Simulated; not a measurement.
# RbBr: how far functionals differ on the gap

RbBr (space group Fm3̄m, No. 225), a = 6.854 Å. Every run used the same cell, in Quantum ESPRESSO.

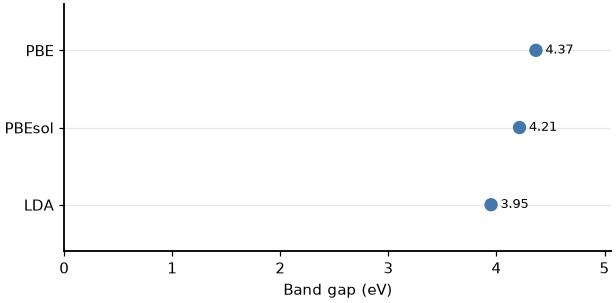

LDA gives the smallest gap, 3.95 eV, and PBE the largest, 4.37 eV. All place the band edges at Γ, so the gap is direct. Spin–orbit coupling is left out of all these runs; it would lower the gaps somewhat.

Unless a measurement is named, the values are calculated.

Measured cost of this study's runs, whether or not they are used above (RbBr, 2 atoms), on shared hosts:

| program | run | level | k-mesh | cutoff | dense mesh | hardware | runs | wall time |
| --- | --- | --- | --- | --- | --- | --- | --- | --- |
| Quantum ESPRESSO's pw.x | SCF | PBE | 4×4×4 to 6×6×6 | 28 Ry to 46 Ry | – | 4 MPI ranks of Intel Xeon Platinum 8559C (Emerald Rapids) | 12 | 1.9 to 5.5 s each |
| Quantum ESPRESSO's pw.x | states at fixed density | PBE | 14×14×14 to 16×16×16 | 28 Ry to 46 Ry | 14×14×14 to 16×16×16 | 4 MPI ranks of Intel Xeon Platinum 8559C (Emerald Rapids) | 5 | 4.7 to 14 s each |
| Quantum ESPRESSO's pw.x | bands at fixed density | PBE | – | 28 Ry to 46 Ry | – | 4 MPI ranks of Intel Xeon Platinum 8559C (Emerald Rapids) | 11 | 1.6 to 17 s each |
| Quantum ESPRESSO's ph.x | phonons by linear response | PBE | 6×6×6 | 46 Ry | – | 4 MPI ranks of Intel Xeon Platinum 8559C (Emerald Rapids) | 1 | 27 s |
| Quantum ESPRESSO's dynmat.x | zone-centre modes, IR and Raman | PBE | 6×6×6 | 46 Ry | – | 1 thread of Intel Xeon Platinum 8559C (Emerald Rapids) | 2 | 0.6 s each |
| Quantum ESPRESSO's pw.x | SCF | PBE, spin-orbit | 6×6×6 | 46 Ry | – | 4 MPI ranks of Intel Xeon Platinum 8559C (Emerald Rapids) | 1 | 7.7 s |
| Quantum ESPRESSO's pw.x | states at fixed density | PBE, spin-orbit | 12×12×12 | 46 Ry | 12×12×12 | 4 MPI ranks of Intel Xeon Platinum 8559C (Emerald Rapids) | 1 | 29 s |
| Quantum ESPRESSO's pw.x | bands at fixed density | PBE, spin-orbit | – | 46 Ry | – | 4 MPI ranks of Intel Xeon Platinum 8559C (Emerald Rapids) | 1 | 52 s |
| Quantum ESPRESSO's pw.x | cell relaxation | PBE | 6×6×6 | 46 Ry | – | 4 MPI ranks of Intel Xeon Platinum 8559C (Emerald Rapids) | 1 | 15 s |

Each time is that of one step. Some steps read the files of earlier runs, which need not all be listed here.

[This study's Quantum ESPRESSO runs used version 7.5.]
